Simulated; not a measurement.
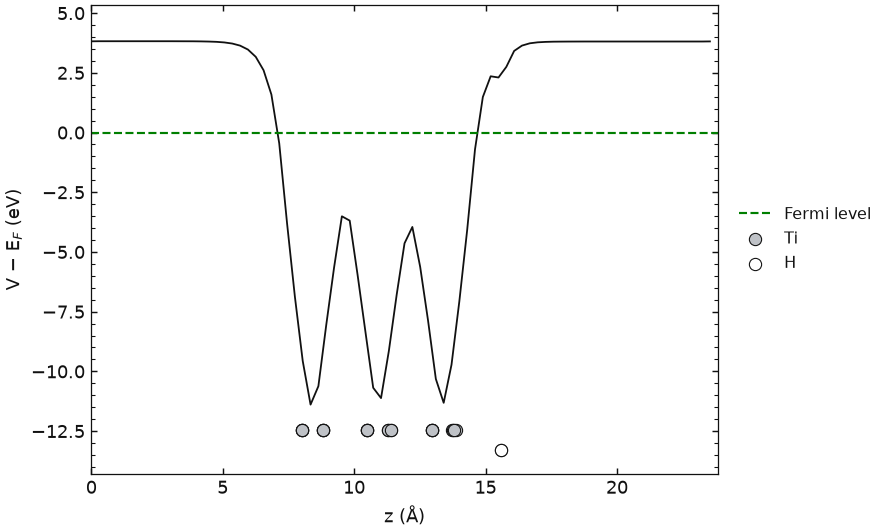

Plane-averaged electrostatic potential energy of an electron across the slab; circles at the bottom mark the heights of the atoms.

System: a (100) slab cut from Ti (P6_3/mmc), of composition Ti12H (not the bulk's), ended by Ti planes, 26 atoms in the cell, the whole at its places in the relaxed adsorbed structure.

Method: DFT PBE+D3(BJ), scalar-relativistic, plane waves, PAW, no spin polarisation, 3×2×1 k mesh.

Read off the work function of each face.

The work function is 3.81 eV on the top face and 3.82 eV on the bottom face. The two vacuum levels nearly agree, so the slab has next to no dipole along its normal.

How thick are slab and vacuum?

The outermost atoms are 7.6 Å apart, which leaves 16.2 Å of vacuum in a cell 23.8 Å high.

The atoms aren't at rest in this cell (largest force 0.5 eV/Å), so the relaxed material can differ.

Timing: the PBE+D3(BJ) single point behind this (26 atoms in its input) took 23 s of wall time on 4 threads of Intel Xeon 6975P-C (Granite Rapids), with a peak memory of 3.3 GiB. The host was shared, and the program was a development build.
